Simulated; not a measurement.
**BGeC (quartet): one geometry, many settings**

What do other methods and options give for BGeC (quartet) at this geometry, and how long do they take?

Computed with an electronic-structure code, Gaussian basis. Level: the settings change from run to run.

26 further runs of the same task are left out: 12 that didn't finish, 14 set aside as unsound or not needed. Runs told in other sessions of the task aren't counted.

### Step 1. What is computed

The geometry is a PBE0/def2-TZVP stationary point (not a proven minimum). No spin-orbit coupling is included. The filled d shell of Ge may be among the frozen orbitals whatever the setting's name suggests.

3 atoms, charge 0, spin multiplicity 4.

Atoms are counted from 1 here; the program's logs count them from 0.

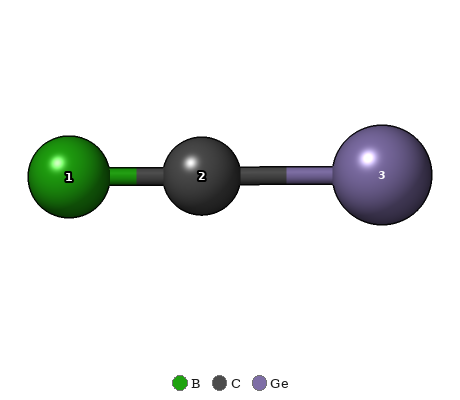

The structure; boron green, carbon dark grey, germanium purple; atoms are numbered from 1 in the order of the file.

Geometry (Å):

```xyz
3
charge 0, multiplicity 4
B     0.00000    0.00000    1.56430
C     0.00000    0.00000    0.16710
Ge    0.00000    0.00000   -1.73140
```

### Step 2. MP2 on ROHF/STO-3G

Contents of in.yaml:

```yaml
crystal:
  periodic: [false, false, false]
  atoms:
    - {symbol: B, position_ang: [0.000000, 0.000000, 1.564300]}
    - {symbol: C, position_ang: [0.000000, 0.000000, 0.167100]}
    - {symbol: Ge, position_ang: [0.000000, 0.000000, -1.731400]}
basis:
  gaussian: {orbitals: STO-3G}
magnetization: {spin_polarized: false, initial_magnetization: 3}
correlation: {method: mp2, electrons: outside_noble_gas}
```

Run with:

```console
dft run in.yaml --threads 1 --pin off --events-out ev --progress --plain --max-ram 2393MiB
```

Output:

```text
Functional definition: HF
  name "HF"
  cite "Fock, Z. Phys. 61, 126 (1930) doi:10.1007/BF01340294"
  parent pbe
  exchange = exact_x
  correlation = 0
305 factors; integrals over basis functions are off by at most 7.7e-5 eV
mean field evaluation 1: about -57502.2137 eV, gradient 7.9e0 eV
mean field evaluation 2: about -57502.2356 eV, gradient 7.8e0 eV
mean field evaluation 4: about -57504.1226 eV, gradient 3.0e0 eV
mean field evaluation 8: about -57504.1966 eV, gradient 7.0e-2 eV
mean field evaluation 16: about -57504.1952 eV, gradient 1.6e-3 eV
mean field evaluation 32: about -57504.1879 eV, gradient 8.6e-4 eV
mean field evaluation 64: about -57502.8324 eV, gradient 1.9e-4 eV
mean field evaluation 96: about -57502.7793 eV, gradient 2.3e0 eV
mean field evaluation 128: about -57504.5281 eV, gradient 1.7e-1 eV
mean field evaluation 160: about -57504.1952 eV, gradient 4.8e-6 eV
mean field -57504.52669433 eV, -2113.2523780486 hartree, gradient 2.3e-6 eV, S^2 3.750000; 14 other end points of the search recorded, 0 dependent functions left out
mean field evaluation 192: about -57504.6752 eV, gradient 2.0e-2 eV
mean field evaluation 224: about -57504.6752 eV, gradient 3.4e-2 eV
mean field evaluation 256: about -57504.6772 eV, gradient 9.6e-2 eV
16 core orbitals not correlated, not the lowest: weight in the atoms' cores, before any rotation towards them, 0.799 or more for the frozen orbitals, at most 0.187 for the correlated occupied ones
reference -57504.52669433 eV, -2113.2523780486 hartree; 7, 4 occupied and 5, 8 virtual orbitals, 305 factors
second order -2.76043515 eV of doubles, -0.02396437 eV of singles
Total energy: -57507.31109385 eV, -2113.3547028437 hartree
```

Wall time 1.6 s (1 thread of Arm Neoverse V2, shared host).

### Step 3. CCSD on ROHF/cc-pVDZ

in.yaml, as its differences from that of step 2:

```diff
@@ -7,4 +7,5 @@
 basis:
-  gaussian: {orbitals: STO-3G}
+  gaussian: {orbitals: cc-pVDZ, fitting: {mean_field: def2-universal-jkfit}}
 magnetization: {spin_polarized: false, initial_magnetization: 3}
-correlation: {method: mp2, electrons: outside_noble_gas}
+correlation: {method: ccsd, electrons: outside_noble_gas}
+scf: {omitted_lower_state_checks: [cluster_reference]}
```

Same command.

Output, cut to the lines that bear on the results:

```text
Functional definition: HF
  name "HF"
  cite "Fock, Z. Phys. 61, 126 (1930) doi:10.1007/BF01340294"
  parent pbe
[...]
416 factors; integrals over basis functions are off by at most 3.9e-2 eV
[...]
mean field -58169.63244029 eV, -2137.6945633877 hartree, gradient 7.8e-7 eV, S^2 3.750000; 14 other end points of the search recorded, 0 dependent functions left out
16 core orbitals not correlated: weight in the atoms' cores, before any rotation towards them, 0.999 or more for the frozen orbitals, at most 0.000 for the correlated occupied ones
reference -58169.63244029 eV, -2137.6945633877 hartree; 7, 4 occupied and 32, 35 virtual orbitals, 416 factors
second order -5.58430365 eV of doubles, -0.09115977 eV of singles
cycle   1  -6.17680013 eV  change   -5.0e-1 eV  update   8.8e-2
[...]
cycle  15  -6.54041793 eV  change    4.9e-6 eV  update   5.6e-6
Total energy: -58176.17285822 eV, -2137.9349193134 hartree
Checks for a lower state left out: cluster_reference
```

It took 4.2 s on 1 thread of Arm Neoverse V2, shared host.

From the report: correlation -6.5404 eV; T1 0.032; largest double amplitude 0.07.

### Step 4. HF (ROHF)/STO-3G

Contents of in.yaml:

```yaml
crystal:
  periodic: [false, false, false]
  atoms:
    - {symbol: B, position_ang: [0.000000, 0.000000, 1.564300]}
    - {symbol: C, position_ang: [0.000000, 0.000000, 0.167100]}
    - {symbol: Ge, position_ang: [0.000000, 0.000000, -1.731400]}
basis:
  gaussian: {orbitals: STO-3G, point_charges: [{charge: -0.50, position_ang: [3.116, 0.033, -0.776]}]}
magnetization: {spin_polarized: false, initial_magnetization: 3}
hamiltonian: {xc: hf}
output: {orbitals: {seedname: orbitals}}
```

The command is unchanged.

Output, cut to the lines that bear on the results:

```text
Functional definition: HF
  name "HF"
  cite "Fock, Z. Phys. 61, 126 (1930) doi:10.1007/BF01340294"
  parent pbe
[...]
305 factors; integrals over basis functions are off by at most 7.7e-5 eV
[...]
mean field -57504.64709810 eV, -2113.2568028055 hartree, gradient 9.1e-6 eV, S^2 3.750000; 6 other end points of the search recorded, 0 dependent functions left out
reference -57504.64709810 eV, -2113.2568028055 hartree; 23, 20 occupied and 5, 8 virtual orbitals, 305 factors
Total energy: -57504.64709810 eV, -2113.2568028055 hartree
```

It took 0.87 s on 1 thread of Arm Neoverse V2, shared host.

### Step 5. MRCISD+Q(relaxed)(15,9)/STO-3G

Contents of in.yaml:

```yaml
crystal:
  periodic: [false, false, false]
  atoms:
    - {symbol: B, position_ang: [0.000000, 0.000000, 1.564300]}
    - {symbol: C, position_ang: [0.000000, 0.000000, 0.167100]}
    - {symbol: Ge, position_ang: [0.000000, 0.000000, -1.731400]}
basis:
  gaussian: {orbitals: STO-3G}
magnetization: {spin_polarized: false, initial_magnetization: 3}
correlation: {method: fic_mrcisd_q_relaxed, electrons: valence, active_space: {window: {electrons: 15, orbitals: 9}, states: [{multiplicity: 4, weights: [0.5, 1]}]}}
```

Same command.

Output:

```text
Functional definition: HF
  name "HF"
  cite "Fock, Z. Phys. 61, 126 (1930) doi:10.1007/BF01340294"
  parent pbe
  exchange = exact_x
  correlation = 0
386 factors; integrals over basis functions are off by at most 3.6e-8 eV
mean field evaluation 1: about -57502.2107 eV, gradient 7.8e0 eV
mean field evaluation 2: about -57502.2358 eV, gradient 7.8e0 eV
mean field evaluation 4: about -57504.1223 eV, gradient 3.0e0 eV
mean field evaluation 8: about -57504.1968 eV, gradient 7.0e-2 eV
mean field evaluation 16: about -57504.2362 eV, gradient 3.9e-1 eV
mean field evaluation 32: about -57504.1954 eV, gradient 4.6e-5 eV
mean field evaluation 64: about -57502.8248 eV, gradient 2.2e-5 eV
mean field evaluation 96: about -57504.1965 eV, gradient 2.3e-2 eV
mean field evaluation 128: about -57504.3544 eV, gradient 5.9e-1 eV
mean field -57504.52687193 eV, -2113.2523845752 hartree, gradient 2.5e-6 eV, S^2 3.750000; 12 other end points of the search recorded, 0 dependent functions left out
reference -57504.52687193 eV, -2113.2523845752 hartree; 23, 20 occupied and 5, 8 virtual orbitals, 386 factors
state -57504.45251042 eV, -2113.2496518401 hartree
state -57504.19330754 eV, -2113.2401263101 hartree
contracted CI cycle   1: correlation 0.00000000 eV, 0.0000000000 hartree, residual 1.17e1 eV
contracted CI cycle   2: correlation -3.14725620 eV, -0.1156595321 hartree, residual 2.80e0 eV
contracted CI cycle   3: correlation -3.37969031 eV, -0.1242013281 hartree, residual 1.21e0 eV
contracted CI cycle   4: correlation -3.41893953 eV, -0.1256437103 hartree, residual 5.31e-1 eV
contracted CI cycle   5: correlation -3.42789211 eV, -0.1259727114 hartree, residual 2.95e-1 eV
contracted CI cycle   6: correlation -3.43109037 eV, -0.1260902453 hartree, residual 1.90e-1 eV
contracted CI cycle   7: correlation -3.43176930 eV, -0.1261151956 hartree, residual 1.19e-1 eV
contracted CI cycle   8: correlation -3.43212091 eV, -0.1261281169 hartree, residual 5.86e-2 eV
contracted CI cycle   9: correlation -3.43221584 eV, -0.1261316059 hartree, residual 3.52e-2 eV
contracted CI cycle  10: correlation -3.43224872 eV, -0.1261328142 hartree, residual 1.92e-2 eV
contracted CI cycle  11: correlation -3.43225673 eV, -0.1261331084 hartree, residual 1.13e-2 eV
contracted CI cycle  12: correlation -3.43225909 eV, -0.1261331951 hartree, residual 5.59e-3 eV
contracted CI cycle  13: correlation -3.43225953 eV, -0.1261332112 hartree, residual 2.76e-3 eV
contracted CI cycle  14: correlation -3.43225969 eV, -0.1261332171 hartree, residual 1.38e-3 eV
state -57504.45251042 eV, -2113.2496518401 hartree; corrected -57508.31088992 eV, -2113.3914446715 hartree
contracted CI cycle   1: correlation 0.00000000 eV, 0.0000000000 hartree, residual 1.19e1 eV
contracted CI cycle   2: correlation -3.20514895 eV, -0.1177870514 hartree, residual 2.94e0 eV
contracted CI cycle   3: correlation -3.48383264 eV, -0.1280284881 hartree, residual 1.33e0 eV
contracted CI cycle   4: correlation -3.53081423 eV, -0.1297550296 hartree, residual 5.80e-1 eV
contracted CI cycle   5: correlation -3.53935332 eV, -0.1300688354 hartree, residual 2.55e-1 eV
contracted CI cycle   6: correlation -3.54138406 eV, -0.1301434638 hartree, residual 1.20e-1 eV
contracted CI cycle   7: correlation -3.54168533 eV, -0.1301545353 hartree, residual 7.07e-2 eV
contracted CI cycle   8: correlation -3.54177786 eV, -0.1301579356 hartree, residual 2.98e-2 eV
contracted CI cycle   9: correlation -3.54180079 eV, -0.1301587785 hartree, residual 1.46e-2 eV
contracted CI cycle  10: correlation -3.54180642 eV, -0.1301589851 hartree, residual 7.96e-3 eV
contracted CI cycle  11: correlation -3.54180766 eV, -0.1301590310 hartree, residual 4.86e-3 eV
contracted CI cycle  12: correlation -3.54180805 eV, -0.1301590449 hartree, residual 2.31e-3 eV
contracted CI cycle  13: correlation -3.54180816 eV, -0.1301590490 hartree, residual 1.20e-3 eV
state -57504.19330754 eV, -2113.2401263101 hartree; corrected -57508.18314240 eV, -2113.3867500365 hartree
WARN: 3 active orbitals are nearly empty or full. The corrections depend on them more than the energy does, and are more stable in an active space without them
Total energy: -57508.22572491 eV, -2113.3883149148 hartree
```

Run time: 7 s. Hardware: 1 thread of Arm Neoverse V2, shared host; peak memory 0.33 GiB.

From the report: 20 determinants; active occupations (of the averaged states) 2.00, 2.00, 2.00, 2.00, 2.00, 1.67, 1.33, 1.00, 1.00. The report marks this result as in doubt.

(Continued in part 2 of 2.)
